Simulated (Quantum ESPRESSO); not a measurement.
# CaF2 (Fluorite): zone-centre phonons, part 2 of 5

Which modes does CaF2 (Fluorite) have at the zone centre?

Quantum ESPRESSO 7.5; DFT PBE, scalar-relativistic, plane waves, GBRV ultrasoft pseudopotentials.

So far. Step 2 (A probe with smearing): A gap of 7.3 eV opens on this mesh, so the crystal is taken as an insulator; the start stands at 2.0 GPa. Step 4 (Ground state): The cell stands at -0.0070 GPa, close enough for phonons.

## Step 5: Zone-centre response

At q = 0 one unit cell holds all displacements; symmetry groups them into irreducible representations that are solved one by one. The response to a field gives ε∞ and the Born charges, which polar modes need.

ph.in

```
phonons
&INPUTPH
  prefix = 'x'
  outdir = './tmp'
  fildyn = 'g.dyn'
  tr2_ph = 1.0d-18
  epsil  = .true.
/
0.000000000000 0.000000000000 0.000000000000
```

Launch:

```
$ OMP_NUM_THREADS=1 mpirun -n 4 ph.x -nk 4 -in ph.in > ph.out
```

Log:

```text
[banners, grids, parts of the stress and lines that vanish by symmetry left out]
[banner, memory and clock lines left out]
Program PHONON v.7.5

     ./tmp/x.save/

     IMPORTANT: XC functional enforced from input :
     Exchange-correlation= PBE
                           (   1   4   3   4   0   0   0)
     Any further DFT definition will be discarded
     Please, verify this is what you really want

     G-vector sticks info

     Check: negative core charge=   -0.000002
     Reading collected, re-writing distributed wavefunctions in ./tmp/

     Number and degeneracy of irreps per q-point
       N         xq(1)         xq(2)         xq(3)   N irreps
       1   0.000000000   0.000000000   0.000000000       3
        3   3   3

     Calculation of q =    0.0000000   0.0000000   0.0000000

     phonons

     bravais-lattice index     =            0
     lattice parameter (alat)  =       7.3618  a.u.
     unit-cell volume          =     282.1269 (a.u.)^3
     number of atoms/cell      =            3
     number of atomic types    =            2
     kinetic-energy cut-off    =      55.0000  Ry
     charge density cut-off    =     440.0000  Ry
     convergence threshold     =      1.0E-18
     beta                      =       0.7000
     number of iterations used =            4
     Exchange-correlation= PBE
                           (   1   4   3   4   0   0   0)

     celldm(1)=    7.36184  celldm(2)=    0.00000  celldm(3)=    0.00000
     celldm(4)=    0.00000  celldm(5)=    0.00000  celldm(6)=    0.00000

     crystal axes: (cart. coord. in units of alat)
               a(1) = ( -0.7071  0.0000  0.7071 )
               a(2) = (  0.0000  0.7071  0.7071 )
               a(3) = ( -0.7071  0.7071  0.0000 )

     reciprocal axes: (cart. coord. in units 2 pi/alat)
               b(1) = ( -0.7071 -0.7071  0.7071 )
               b(2) = (  0.7071  0.7071  0.7071 )
               b(3) = ( -0.7071  0.7071 -0.7071 )

     Atoms inside the unit cell:

     Cartesian axes

     site n.  atom      mass           positions (alat units)
        1  Ca     40.0780   tau(    1) = (    0.00000    0.00000    0.00000  )
        2  F      18.9984   tau(    2) = (   -1.06066    1.06066    1.06066  )
        3  F      18.9984   tau(    3) = (   -0.35355    0.35355    0.35355  )

     Computing dynamical matrix for
                    q = (   0.0000000   0.0000000   0.0000000 )

     49 Sym.Ops. (with q -> -q+G )

     G cutoff =  604.0403  (  44039 G-vectors)     FFT grid: ( 50, 50, 50)
     G cutoff =  302.0201  (  15593 G-vectors)  smooth grid: ( 36, 36, 36)
     number of k points=    29
                       cart. coord. in units 2pi/alat
        k(    1) = (   0.0000000   0.0000000   0.0000000), wk =   0.0039062
        k(    2) = (  -0.0883883   0.0883883  -0.0883883), wk =   0.0312500
        k(    3) = (  -0.1767767   0.1767767  -0.1767767), wk =   0.0312500
        [... further k-points left out ...]

     PseudoPot. # 1 for Ca read from file:
     ./pseudo/Ca.upf
     Pseudo is Ultrasoft + core correction, Zval = 10.0
     Using radial grid of  845 points,  6 beta functions with:
                l(1) =   0
                l(2) =   0
                l(3) =   1
                l(4) =   1
                l(5) =   2
                l(6) =   2
     Q(r) pseudized with  8 coefficients,  rinner =    1.500   1.500   1.500
                                                       1.500   1.500

     PseudoPot. # 2 for F  read from file:
     ./pseudo/F.upf
     Pseudo is Ultrasoft, Zval =  7.0
     Using radial grid of  799 points,  4 beta functions with:
                l(1) =   0
                l(2) =   0
                l(3) =   1
                l(4) =   1
     Q(r) pseudized with  8 coefficients,  rinner =    0.950   0.950   0.950

     Mode symmetry, O_h (m-3m)  point group:

     Electric field:
     Dielectric constant
     Born effective charges as d Force / d E

     Atomic displacements:
     There are    3 irreducible representations

     Representation     1      3 modes -  To be done

     Representation     2      3 modes -  To be done

     Representation     3      3 modes -  To be done

     Alpha used in Ewald sum =   2.8000

     Electric Fields Calculation

      iter #   1   av.it.:   5.3
      thresh= 1.000E-02 alpha_mix =  0.700 |ddv_scf|^2 =  1.581E-08

      iter #   2   av.it.:  10.5
      thresh= 1.257E-05 alpha_mix =  0.700 |ddv_scf|^2 =  1.824E-09

      iter #   3   av.it.:  10.3
      thresh= 4.271E-06 alpha_mix =  0.700 |ddv_scf|^2 =  1.722E-10

      iter #   4   av.it.:   9.9
      thresh= 1.312E-06 alpha_mix =  0.700 |ddv_scf|^2 =  1.812E-12

      iter #   5   av.it.:   9.6
      thresh= 1.346E-07 alpha_mix =  0.700 |ddv_scf|^2 =  1.779E-14

      iter #   6   av.it.:  10.4
      thresh= 1.334E-08 alpha_mix =  0.700 |ddv_scf|^2 =  1.500E-16

      iter #   7   av.it.:  10.1
      thresh= 1.225E-09 alpha_mix =  0.700 |ddv_scf|^2 =  6.677E-18

      iter #   8   av.it.:  10.4
      thresh= 2.584E-10 alpha_mix =  0.700 |ddv_scf|^2 =  2.585E-20

     End of electric fields calculation

          Dielectric constant in cartesian axis

          (       2.255664122       0.000000000       0.000000000 )
          (       0.000000000       2.255664122      -0.000000000 )
          (       0.000000000      -0.000000000       2.255664122 )

          Effective charges (d Force / dE) in cartesian axis without acoustic sum rule applied (asr)

           atom    1  Ca    Mean Z*:        2.36158
      Ex  (        2.36158       -0.00000       -0.00000 )
      Ey  (       -0.00000        2.36158        0.00000 )
      Ez  (       -0.00000        0.00000        2.36158 )
           atom    2  F     Mean Z*:       -1.17906
      Ex  (       -1.17906       -0.00000       -0.00000 )
      Ey  (       -0.00000       -1.17906        0.00000 )
      Ez  (       -0.00000        0.00000       -1.17906 )
           atom    3  F     Mean Z*:       -1.17906
      Ex  (       -1.17906       -0.00000       -0.00000 )
      Ey  (       -0.00000       -1.17906        0.00000 )
      Ez  (       -0.00000        0.00000       -1.17906 )

          Effective charges Sum: Mean:        0.00345
              0.00345       -0.00000       -0.00000
             -0.00000        0.00345        0.00000
             -0.00000        0.00000        0.00345

          Effective charges (d Force / dE) in cartesian axis with asr applied:
           atom    1  Ca    Mean Z*:        2.36043
      E*x (        2.36043       -0.00000       -0.00000 )
      E*y (       -0.00000        2.36043        0.00000 )
      E*z (       -0.00000        0.00000        2.36043 )
           atom    2  F     Mean Z*:       -1.18022
      E*x (       -1.18022        0.00000        0.00000 )
      E*y (        0.00000       -1.18022       -0.00000 )
      E*z (       -0.00000       -0.00000       -1.18022 )
           atom    3  F     Mean Z*:       -1.18022
      E*x (       -1.18022       -0.00000        0.00000 )
      E*y (        0.00000       -1.18022        0.00000 )
      E*z (        0.00000        0.00000       -1.18022 )

     Representation #   1 modes #   1   2   3

     Self-consistent Calculation

      iter #   1   av.it.:   5.8
      thresh= 1.000E-02 alpha_mix =  0.700 |ddv_scf|^2 =  5.573E-07

      iter #   2   av.it.:  10.4
      thresh= 7.465E-05 alpha_mix =  0.700 |ddv_scf|^2 =  3.744E-10

      iter #   3   av.it.:  10.7
      thresh= 1.935E-06 alpha_mix =  0.700 |ddv_scf|^2 =  1.813E-11

      iter #   4   av.it.:  10.6
      thresh= 4.258E-07 alpha_mix =  0.700 |ddv_scf|^2 =  3.839E-13

      iter #   5   av.it.:   9.8
      thresh= 6.196E-08 alpha_mix =  0.700 |ddv_scf|^2 =  1.472E-15

      iter #   6   av.it.:   9.8
      thresh= 3.836E-09 alpha_mix =  0.700 |ddv_scf|^2 =  4.191E-18

[...]
End of self-consistent calculation

     Convergence has been achieved

     Representation #   2 modes #   4   5   6

     Self-consistent Calculation

[...]
End of self-consistent calculation

     Convergence has been achieved

     Representation #   3 modes #   7   8   9

     Self-consistent Calculation

[...]
iter #   2   av.it.:  10.7
      thresh= 7.526E-05 alpha_mix =  0.700 |ddv_scf|^2 =  5.578E-08

      iter #   3   av.it.:  10.7
      thresh= 2.362E-05 alpha_mix =  0.700 |ddv_scf|^2 =  4.190E-10

      iter #   4   av.it.:  10.2
      thresh= 2.047E-06 alpha_mix =  0.700 |ddv_scf|^2 =  1.486E-12

      iter #   5   av.it.:  10.0
      thresh= 1.219E-07 alpha_mix =  0.700 |ddv_scf|^2 =  1.020E-14

      iter #   6   av.it.:  10.0
      thresh= 1.010E-08 alpha_mix =  0.700 |ddv_scf|^2 =  3.416E-16

      iter #   7   av.it.:  10.5
      thresh= 1.848E-09 alpha_mix =  0.700 |ddv_scf|^2 =  2.421E-18

      iter #   8   av.it.:  10.1
      thresh= 1.556E-10 alpha_mix =  0.700 |ddv_scf|^2 =  4.082E-20

     End of self-consistent calculation

     Convergence has been achieved

     Number of q in the star =    1
     List of q in the star:
          1   0.000000000   0.000000000   0.000000000

          Dielectric constant in cartesian axis

          (       2.255664122       0.000000000       0.000000000 )
          (       0.000000000       2.255664122      -0.000000000 )
          (       0.000000000      -0.000000000       2.255664122 )

          Effective charges (d Force / dE) in cartesian axis without acoustic sum rule applied (asr)

           atom    1  Ca    Mean Z*:        2.36158
      Ex  (        2.36158       -0.00000       -0.00000 )
      Ey  (       -0.00000        2.36158        0.00000 )
      Ez  (       -0.00000        0.00000        2.36158 )
           atom    2  F     Mean Z*:       -1.17906
      Ex  (       -1.17906       -0.00000       -0.00000 )
      Ey  (       -0.00000       -1.17906        0.00000 )
      Ez  (       -0.00000        0.00000       -1.17906 )
           atom    3  F     Mean Z*:       -1.17906
      Ex  (       -1.17906       -0.00000       -0.00000 )
      Ey  (       -0.00000       -1.17906        0.00000 )
      Ez  (       -0.00000        0.00000       -1.17906 )

          Effective charges Sum: Mean:        0.00345
              0.00345       -0.00000       -0.00000
             -0.00000        0.00345        0.00000
             -0.00000        0.00000        0.00345

          Effective charges (d Force / dE) in cartesian axis with asr applied:
           atom    1  Ca    Mean Z*:        2.36043
      E*x (        2.36043       -0.00000       -0.00000 )
      E*y (       -0.00000        2.36043        0.00000 )
      E*z (       -0.00000        0.00000        2.36043 )
           atom    2  F     Mean Z*:       -1.18022
      E*x (       -1.18022        0.00000        0.00000 )
      E*y (        0.00000       -1.18022       -0.00000 )
      E*z (       -0.00000       -0.00000       -1.18022 )
           atom    3  F     Mean Z*:       -1.18022
      E*x (       -1.18022       -0.00000        0.00000 )
      E*y (        0.00000       -1.18022        0.00000 )
      E*z (        0.00000        0.00000       -1.18022 )

     Diagonalizing the dynamical matrix

     q = (    0.000000000   0.000000000   0.000000000 )

 **************************************************************************
     freq (    1) =       0.094488 [THz] =       3.151774 [cm-1]
     freq (    2) =       0.094488 [THz] =       3.151774 [cm-1]
     freq (    3) =       0.094488 [THz] =       3.151774 [cm-1]
     freq (    4) =       6.865403 [THz] =     229.005209 [cm-1]
     freq (    5) =       6.865403 [THz] =     229.005209 [cm-1]
     freq (    6) =       6.865403 [THz] =     229.005209 [cm-1]
     freq (    7) =       9.176150 [THz] =     306.083431 [cm-1]
     freq (    8) =       9.176150 [THz] =     306.083431 [cm-1]
     freq (    9) =       9.176150 [THz] =     306.083431 [cm-1]
 **************************************************************************

     Mode symmetry, O_h (m-3m)  point group:

     freq (   1-   3) =          3.2  [cm-1]   --> T_1u G_15  G_4- I
     freq (   4-   6) =        229.0  [cm-1]   --> T_1u G_15  G_4- I
     freq (   7-   9) =        306.1  [cm-1]   --> T_2g G_25' G_5+ R
```

Wall time 2.1 min (4 MPI ranks of Arm Neoverse V2, shared host).

Read from the output:

| Quantity | Value |
| --- | --- |
| miss of the charge sum rule | 0.003460 e |
| largest acoustic frequency at the zone centre before the sum rule | 3.15 cm⁻¹ |
| highest optical zone-centre mode (no LO-TO term) | 306.1 cm⁻¹ |
| lowest optical zone-centre mode | 229.0 cm⁻¹ |
| mean high-frequency dielectric constant | 2.256 |
| largest Born charge in size (third of the trace) | 2.362 e |

Born charge (rows field, columns displacement), before the sum rule (e), principal values of the symmetric part by kind of site:

```
atom  atoms with these values    low  middle   high   mean
 Ca1                        1   2.36    2.36   2.36   2.36
  F2                        2  -1.18   -1.18  -1.18  -1.18
```

In full for F2:

```
-1.18  0.00  0.00
 0.00 -1.18  0.00
 0.00  0.00 -1.18
```

High-frequency dielectric tensor:

```
2.26 0.00 0.00
0.00 2.26 0.00
0.00 0.00 2.26
```

The acoustic modes at Γ come out as far as 3.1 cm⁻¹ from zero, where they should vanish, a small numerical error; the Born charges miss their sum rule by 0.0035 e, which is good.

## Step 6: Zone-centre analysis

A rigid shift of the crystal must cost nothing, but grids and finite bases break this; the acoustic sum rule is imposed before the matrix is diagonalised again. With Born charges the intensities follow, and the static dielectric tensor.

dynmat.in

```
&INPUT
  fildyn = 'g.dyn'
  asr    = 'simple'
  fileig = 'dynmat.eig'
  lperm  = .true.
/
```

Launch:

```
$ dynmat.x -in dynmat.in > dynmat.out
```

Log:

```text
[banner, memory and clock lines left out]
Program DYNMAT v.7.5

     Reading Dynamical Matrix from file g.dyn
     ...Force constants read
     ...epsilon and Z* read
     A direction for q was not specified:TO-LO splitting will be absent

     Polarizability (A^3 units)
     multiply by 0.704943 for Clausius-Mossotti correction
         4.177452    0.000000    0.000000
         0.000000    4.177452   -0.000000
         0.000000   -0.000000    4.177452

     IR activities are in (D/A)^2/amu units

# mode   [cm-1]    [THz]      IR
    1     -0.00   -0.0000    0.0000
    2     -0.00   -0.0000    0.0000
    3     -0.00   -0.0000    0.0000
    4    228.98    6.8647    6.5904
    5    228.98    6.8647    6.5904
    6    228.98    6.8647    6.5904
    7    306.05    9.1753    0.0000
    8    306.05    9.1753    0.0000
    9    306.05    9.1753    0.0000

Electronic dielectric permittivity tensor (relative, adimensional)
         2.255664    0.000000    0.000000
         0.000000    2.255664   -0.000000
         0.000000   -0.000000    2.255664

 ... with zone-center polar mode contributions
         8.667897    0.000000    0.000000
         0.000000    8.667897    0.000000
         0.000000    0.000000    8.667897

[end of the log left out, with the tail of the file of modes that dynmat.x writes under the same name]
```

Elapsed: 0.47 s, on 1 thread.

This step gave:

| Item | Value |
| --- | --- |
| mean static dielectric constant | 8.668 |

Unit eigenvectors of the mass-weighted matrix after the sum rule; no LO-TO term. Modes at Γ, with each element's share of the kinetic energy:

| mode | frequency (cm⁻¹) | symmetry | Ca % | F % |
| --- | --- | --- | --- | --- |
| 1 | 0.0 | acoustic | 51 | 49 |
| 2 | 0.0 | acoustic | 51 | 49 |
| 3 | 0.0 | acoustic | 51 | 49 |
| 4 | 229.0 | T1u | 49 | 51 |
| 5 | 229.0 | T1u | 49 | 51 |
| 6 | 229.0 | T1u | 49 | 51 |
| 7 | 306.0 | T2g | 0 | 100 |
| 8 | 306.0 | T2g | 0 | 100 |
| 9 | 306.0 | T2g | 0 | 100 |

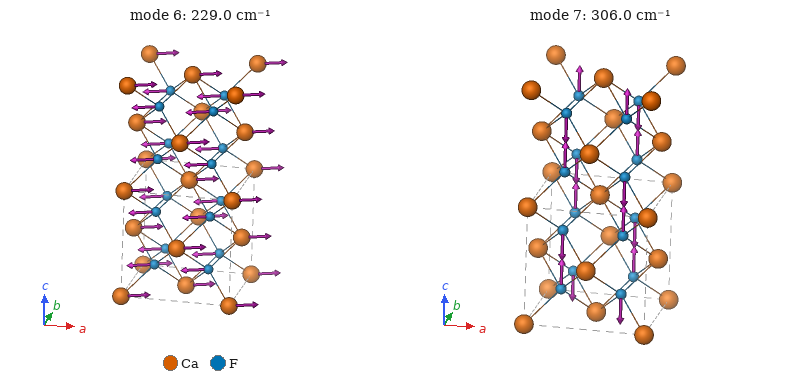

Displacement patterns of modes 6 and 7 at Γ; arrows are exaggerated. 1×1×2 conventional cells are drawn. Some periodic images of atoms are drawn too.

Degenerate modes summed, no LO-TO term. Lines of the infrared spectrum (strongest = 100):

```csv
position (cm⁻¹),lines merged,label,"IR intensity, relative"
229,3,T1u,100
306,3,T2g,0.0
```

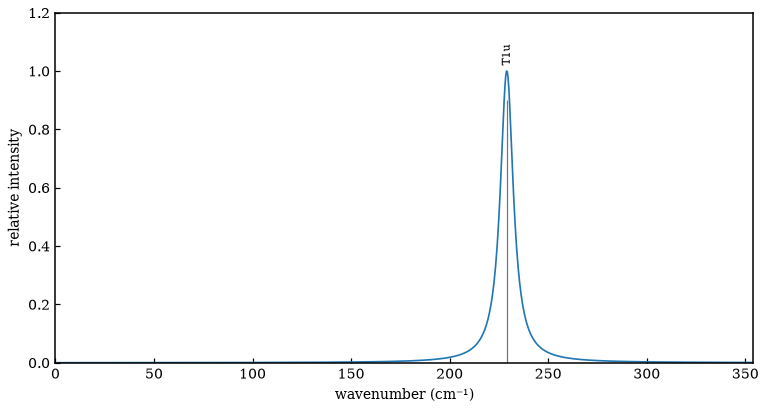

The infrared spectrum, broadened with Lorentzians of width 8 cm⁻¹; bars mark the lines.

Static dielectric tensor (ions relaxed, fixed cell):

```
8.67 0.00 0.00
0.00 8.67 0.00
0.00 0.00 8.67
```

The rule moves no optical mode by more than 0.1 cm⁻¹.

(Continued in part 3 of 5.)

[Host names and launcher messages were left out of these logs when they were recorded.]

[Logs are printed without paths, hosts, clocks, repeated set-up lines and the standing remarks that a program may print on its own settings, such as how far it seeks lower states.]

[Hosts, paths, dates, database ids (printed as entryN), source tags and the programs' standing remarks are cut or masked in the printed files.]
